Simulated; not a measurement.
# PS₂ (doublet): one geometry, many settings at a displaced geometry (v1)

What do other methods and options give for PS₂ (doublet) at this geometry, and how long do they take?

Computed with an electronic-structure code, Gaussian basis. Level: the settings change from run to run.

18 further runs of the same task are left out: 5 that didn't finish, 13 set aside as unsound or not needed. Runs told in other sessions of the task aren't counted.

### 1 What is computed

The geometry is a PBE0/def2-TZVP stationary point (not a proven minimum) with its atoms shifted at random (size 0.040 Å).

3 atoms, charge 0, spin multiplicity 2.

Atoms are counted from 1 here; the program's logs count them from 0.

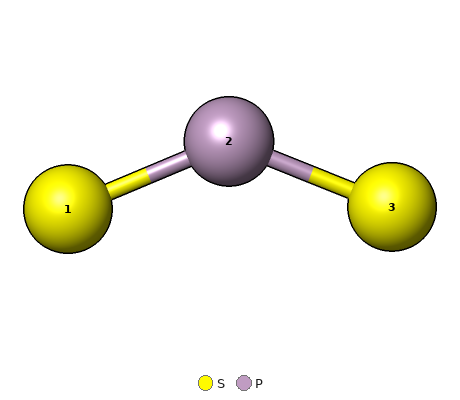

The geometry (sulfur yellow, phosphorus pink); atoms are numbered from 1 in the order of the file.

### 2 CCSD on ROHF/cc-pVDZ

File in.yaml:

```yaml
crystal:
  periodic: [false, false, false]
  atoms:
    - {symbol: S, position_ang: [-0.015619, -0.259317, 1.772162]}
    - {symbol: P, position_ang: [-0.016452, 0.492218, 0.010607]}
    - {symbol: S, position_ang: [0.031512, -0.216150, -1.782408]}
basis:
  gaussian: {orbitals: cc-pVDZ}
magnetization: {spin_polarized: false, initial_magnetization: 1}
correlation: {method: ccsd, electrons: outside_noble_gas}
```

Command:

```sh
> dft run in.yaml --threads 1 --pin off --events-out ev --progress --plain --max-ram 2393MiB
```

Standard output (excerpt; [...] marks lines left out):

```text
Functional definition: HF
  name "HF"
  cite "Fock, Z. Phys. 61, 126 (1930) doi:10.1007/BF01340294"
  parent pbe
[...]
579 factors; integrals over basis functions are off by at most 9.9e-4 eV
[...]
mean field -30906.36552905 eV, -1135.7879841057 hartree, gradient 2.7e-6 eV, S^2 0.750000; 5 other end points of the search recorded, 0 dependent functions left out
[...]
determinant -30906.36552905 eV, -1135.7879841057 hartree, with singles and doubles -30917.15898318 eV, -1136.1846362287 hartree
determinant -30904.47167319 eV, -1135.7183861864 hartree, with singles and doubles -30915.36844554 eV, -1136.1188351844 hartree
determinant -30904.31135435 eV, -1135.7124945777 hartree, with singles and doubles -30915.36751330 eV, -1136.1188009252 hartree
determinant -30904.25226581 eV, -1135.7103231138 hartree, with singles and doubles -30915.16119352 eV, -1136.1112188128 hartree
15 core orbitals not correlated: weight in the atoms' cores, before any rotation towards them, 1.000 or more for the frozen orbitals, at most 0.000 for the correlated occupied ones
reference -30906.36552905 eV, -1135.7879841057 hartree; 9, 8 occupied and 30, 31 virtual orbitals, 579 factors
second order -10.12883650 eV of doubles, -0.09556269 eV of singles
cycle   1  -10.79376134 eV  change   -3.1e-4 eV  update   1.8e-3
[...]
cycle   9  -10.79442411 eV  change    2.3e-6 eV  update   1.2e-5
WARN: the results are in doubt because among natural orbitals full CI differs from the method by -0.099 eV
Total energy: -30917.15995317 eV, -1136.1846718752 hartree
In doubt: among natural orbitals full CI differs from the method by -0.099 eV
```

Run time: 6.5 s. Hardware: 1 thread of Arm Neoverse V1, shared host.

From the report: correlation -10.7944 eV; T1 0.030; largest double amplitude 0.09. Mind the lines of doubt at the end of the log.

### 3 NEVPT2(9,5)/STO-3G

Changes to in.yaml since step 2:

```diff
@@ -7,4 +7,4 @@
 basis:
-  gaussian: {orbitals: cc-pVDZ}
+  gaussian: {orbitals: STO-3G}
 magnetization: {spin_polarized: false, initial_magnetization: 1}
-correlation: {method: ccsd, electrons: outside_noble_gas}
+correlation: {method: sc_nevpt2, electrons: outside_noble_gas, active_space: {window: {electrons: 9, orbitals: 5}}}
```

The command is unchanged.

Standard output (excerpt; [...] marks lines left out):

```text
Functional definition: HF
  name "HF"
  cite "Fock, Z. Phys. 61, 126 (1930) doi:10.1007/BF01340294"
  parent pbe
[...]
283 factors; integrals over basis functions are off by at most 9.4e-6 eV
[...]
mean field -30563.31153795 eV, -1123.1809824629 hartree, gradient 1.7e-6 eV, S^2 0.750000; 15 other end points of the search recorded, 0 dependent functions left out
reference -30563.31153795 eV, -1123.1809824629 hartree; 24, 23 occupied and 3, 4 virtual orbitals, 283 factors
state -30563.31153795 eV, -1123.1809824629 hartree
state -30563.31153795 eV, -1123.1809824629 hartree; corrected -30565.98336617 eV, -1123.2791703392 hartree
state -30563.27525386 eV, -1123.1796490473 hartree
state -30563.27525386 eV, -1123.1796490473 hartree; corrected -30566.00319277 eV, -1123.2798989532 hartree
state -30563.27525386 eV, -1123.1796490473 hartree; corrected -30566.00319277 eV, -1123.2798989532 hartree
the orbitals are reached from a further start. From the first start the search ends at -30563.31153795 eV, -1123.1809824629 hartree
WARN: 4 active orbitals are nearly empty or full. The corrections depend on them more than the energy does, and are more stable in an active space without them
WARN: the results are in doubt because another end's mean lies 0.036 eV lower, and its corrected mean 0.020 eV higher
Total energy: -30566.00319277 eV, -1123.2798989532 hartree
In doubt: another end's mean lies 0.036 eV lower, and its corrected mean 0.020 eV higher
```

Run time: 3 s. Hardware: 1 thread of Arm Neoverse V1, shared host.

From the report: 3 determinants; active occupations 2.00, 2.00, 2.00, 2.00, 1.00. Mind the lines of doubt at the end of the log.

### 4 CCSD on ROHF/cc-pVDZ

File in.yaml:

```yaml
crystal:
  periodic: [false, false, false]
  atoms:
    - {symbol: S, position_ang: [-0.015619, -0.259317, 1.772162]}
    - {symbol: P, position_ang: [-0.016452, 0.492218, 0.010607]}
    - {symbol: S, position_ang: [0.031512, -0.216150, -1.782408]}
basis:
  gaussian: {orbitals: cc-pVDZ}
magnetization: {spin_polarized: false, initial_magnetization: 1}
correlation: {method: ccsd, electrons: valence}
```

Same command.

Standard output (excerpt; [...] marks lines left out):

```text
Functional definition: HF
  name "HF"
  cite "Fock, Z. Phys. 61, 126 (1930) doi:10.1007/BF01340294"
  parent pbe
[...]
579 factors; integrals over basis functions are off by at most 9.9e-4 eV
[...]
mean field -30906.36552905 eV, -1135.7879841057 hartree, gradient 2.7e-6 eV, S^2 0.750000; 5 other end points of the search recorded, 0 dependent functions left out
[...]
determinant -30906.36552905 eV, -1135.7879841057 hartree, with singles and doubles -30917.15898318 eV, -1136.1846362287 hartree
determinant -30904.47167319 eV, -1135.7183861864 hartree, with singles and doubles -30915.36844554 eV, -1136.1188351844 hartree
determinant -30904.31135435 eV, -1135.7124945777 hartree, with singles and doubles -30915.36751330 eV, -1136.1188009252 hartree
determinant -30904.25226581 eV, -1135.7103231138 hartree, with singles and doubles -30915.16119352 eV, -1136.1112188128 hartree
15 core orbitals not correlated: weight in the atoms' cores, before any rotation towards them, 1.000 or more for the frozen orbitals, at most 0.000 for the correlated occupied ones
reference -30906.36552905 eV, -1135.7879841057 hartree; 9, 8 occupied and 30, 31 virtual orbitals, 579 factors
second order -10.12883650 eV of doubles, -0.09556269 eV of singles
cycle   1  -10.79376134 eV  change   -3.1e-4 eV  update   1.8e-3
[...]
cycle   9  -10.79442411 eV  change    2.3e-6 eV  update   1.2e-5
WARN: the results are in doubt because among natural orbitals full CI differs from the method by -0.099 eV
Total energy: -30917.15995317 eV, -1136.1846718752 hartree
In doubt: among natural orbitals full CI differs from the method by -0.099 eV
```

Wall time 6.5 s (1 thread of Arm Neoverse V1, shared host).

From the report: correlation -10.7944 eV; T1 0.030; largest double amplitude 0.09. The program marks this result as in doubt; its last lines say why.

### 5 CCSD(T) on UHF/def2-SVP

File in.yaml:

```yaml
crystal:
  periodic: [false, false, false]
  atoms:
    - {symbol: S, position_ang: [-0.015619, -0.259317, 1.772162]}
    - {symbol: P, position_ang: [-0.016452, 0.492218, 0.010607]}
    - {symbol: S, position_ang: [0.031512, -0.216150, -1.782408]}
basis:
  gaussian: {orbitals: def2-SVP}
magnetization: {spin_polarized: true, initial_magnetization: 1}
correlation: {method: ccsd_t, electrons: outside_noble_gas, diis_vectors: 2}
```

Same command.

Standard output (excerpt; [...] marks lines left out):

```text
Functional definition: HF
  name "HF"
  cite "Fock, Z. Phys. 61, 126 (1930) doi:10.1007/BF01340294"
  parent pbe
[...]
475 factors; integrals over basis functions are off by at most 1.2e-3 eV
[...]
mean field -30896.51879473 eV, -1135.4261232938 hartree, gradient 2.0e-6 eV, S^2 0.781039; 11 other end points of the search recorded, 0 dependent functions left out
determinant -30896.51879473 eV, -1135.4261232938 hartree, with singles and doubles -30907.00951608 eV, -1135.8116501925 hartree
determinant -30895.30743510 eV, -1135.3816066484 hartree, with singles and doubles -30905.31824833 eV, -1135.7494972491 hartree
determinant -30894.69926988 eV, -1135.3592569887 hartree, with singles and doubles -30905.27652278 eV, -1135.7479638635 hartree
determinant -30894.42405121 eV, -1135.3491428891 hartree, with singles and doubles -30904.98432115 eV, -1135.7372256514 hartree
[...]
determinant -30894.12561501 eV, -1135.3381755610 hartree, with singles and doubles -30903.98473519 eV, -1135.7004915451 hartree
determinant -30894.04776501 eV, -1135.3353146265 hartree, with singles and doubles -30903.96081386 eV, -1135.6996124522 hartree
determinant -30893.32969167 eV, -1135.3089259179 hartree, with singles and doubles -30903.63011958 eV, -1135.6874596618 hartree
15 core orbitals not correlated: weight in the atoms' cores, before any rotation towards them, 1.000 or more for the frozen orbitals, at most 0.000 for the correlated occupied ones
reference -30896.51879473 eV, -1135.4261232938 hartree; 9, 8 occupied and 30, 31 virtual orbitals, 475 factors
second order -9.79942618 eV of doubles, -0.00000000 eV of singles
cycle   1  -10.49076894 eV  change   -4.8e-5 eV  update   1.5e-3
[...]
cycle  11  -10.49124231 eV  change    7.7e-6 eV  update   7.1e-6
perturbative correction -0.57128127 eV, -0.0209941996 hartree
Total energy: -30907.58131831 eV, -1135.8326635370 hartree
```

Wall time 10 s (1 thread of Arm Neoverse V1, shared host).

From the report: ⟨S²⟩ of the determinant 0.781 (pure doublet: 0.75); correlation -11.0625 eV; T1 0.026; largest double amplitude 0.09.

### 6 BCCD(T) on UHF/cc-pVDZ

Changes to in.yaml since step 5:

```diff
@@ -7,4 +7,5 @@
 basis:
-  gaussian: {orbitals: def2-SVP}
+  gaussian: {orbitals: cc-pVDZ}
 magnetization: {spin_polarized: true, initial_magnetization: 1}
-correlation: {method: ccsd_t, electrons: outside_noble_gas, diis_vectors: 2}
+correlation: {method: bccd_t, electrons: outside_noble_gas}
+accuracy: high
```

Same command.

Standard output (excerpt; [...] marks lines left out):

```text
Functional definition: HF
  name "HF"
  cite "Fock, Z. Phys. 61, 126 (1930) doi:10.1007/BF01340294"
  parent pbe
[...]
1115 factors; integrals over basis functions are off by at most 3.5e-9 eV
[...]
mean field -30906.55651823 eV, -1135.7950028284 hartree, gradient 2.1e-8 eV, S^2 0.782251; 11 other end points of the search recorded, 0 dependent functions left out
determinant -30906.55651823 eV, -1135.7950028284 hartree, with singles and doubles -30917.16975145 eV, -1136.1850319553 hartree
determinant -30905.28134795 eV, -1135.7481411852 hartree, with singles and doubles -30915.40829456 eV, -1136.1202996086 hartree
determinant -30904.70152999 eV, -1135.7268332679 hartree, with singles and doubles -30915.39121148 eV, -1136.1196718171 hartree
determinant -30904.47196629 eV, -1135.7183969578 hartree, with singles and doubles -30915.16289740 eV, -1136.1112814294 hartree
[...]
determinant -30904.12854238 eV, -1135.7057763616 hartree, with singles and doubles -30914.11851689 eV, -1136.0729011536 hartree
determinant -30904.05869376 eV, -1135.7032094724 hartree, with singles and doubles -30914.10169387 eV, -1136.0722829189 hartree
determinant -30903.36879189 eV, -1135.6778560461 hartree, with singles and doubles -30913.78051088 eV, -1136.0604796618 hartree
15 core orbitals not correlated: weight in the atoms' cores, before any rotation towards them, 1.000 or more for the frozen orbitals, at most 0.000 for the correlated occupied ones
reference -30906.55651823 eV, -1135.7950028284 hartree; 9, 8 occupied and 30, 31 virtual orbitals, 1115 factors
second order -9.94431485 eV of doubles, -0.00000000 eV of singles
cycle   1  -10.55831116 eV  change    5.5e-2 eV  update   2.1e-2
[...]
cycle  30  -10.56962599 eV  change   1.6e-10 eV  update   1.0e-9
perturbative correction -0.60650159 eV, -0.0222885223 hartree
Total energy: -30917.73264581 eV, -1136.2057179417 hartree
```

It took 21 s on 1 thread of Arm Neoverse V1, shared host; peak memory 0.25 GiB.

From the report: ⟨S²⟩ of the determinant 0.782 (pure doublet: 0.75); correlation -11.1761 eV; largest double amplitude 0.08.

### 7 The runs in one table

Where basis and cores are those of an earlier UCCSDT(Q)/cc-pVDZ run (-30917.8292 eV), and the records show the same count of frozen orbitals and kind of state, the miss against it is given; a blank cell means that this couldn't be shown. † marks a result that the program doubts.

| level | correlated | functions | energy (eV) | from UCCSDT(Q) (meV) | time |
| --- | --- | --- | --- | --- | --- |
| CCSD on ROHF/cc-pVDZ † | outside noble gas | 54 | -30917.1600 | 669.2 | 6.5 s |
| NEVPT2(9,5)/STO-3G † | outside noble gas | 27 | -30566.0032 |  | 3 s |
| CCSD on ROHF/cc-pVDZ † | valence | 54 | -30917.1600 | 669.2 | 6.5 s |
| CCSD(T) on UHF/def2-SVP | outside noble gas | 54 | -30907.5813 |  | 10 s |
| BCCD(T) on UHF/cc-pVDZ | outside noble gas | 54 | -30917.7326 | 96.5 | 21 s |

### 8 What came out

```
quantity                         value
    runs                             5
quickest     NEVPT2(9,5)/STO-3G †, 3 s
 slowest  BCCD(T) on UHF/cc-pVDZ, 21 s
```

What this shows: Total energies in different bases, with other cores or another treatment of relativity can't be set against each other. BCCD(T) on UHF/cc-pVDZ took 7 times as long as NEVPT2(9,5)/STO-3G †; the jobs differ in more than the method. Among the correlated runs with a miss given, it spans +97 to +669 meV.
